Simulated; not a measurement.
# Li: thermal expansion from first principles

Lithium (Li, space group Im3̄m, No. 229); a = 3.435 Å. Computed with PBE phonons from the program in the quasi-harmonic approximation.

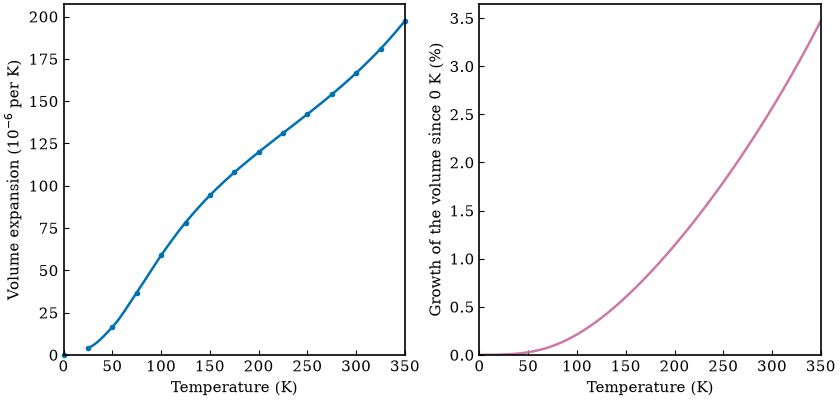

At 300 K the volume grows by 166.7 × 10⁻⁶ per kelvin, which is 55.6 × 10⁻⁶ for a length. From 0 to 350 K the volume grows by 3.47 % in all. The quasi-harmonic approximation behind this lets the phonons depend on the volume and on nothing else, which fails near melting.

Measured cost: 23 s on 4 threads of Arm Neoverse V2, shared host (DFPT phonons, PBE, Li, 1 atom, k-mesh 16×16×16, cutoff 420 eV, q-mesh 4×4×4).
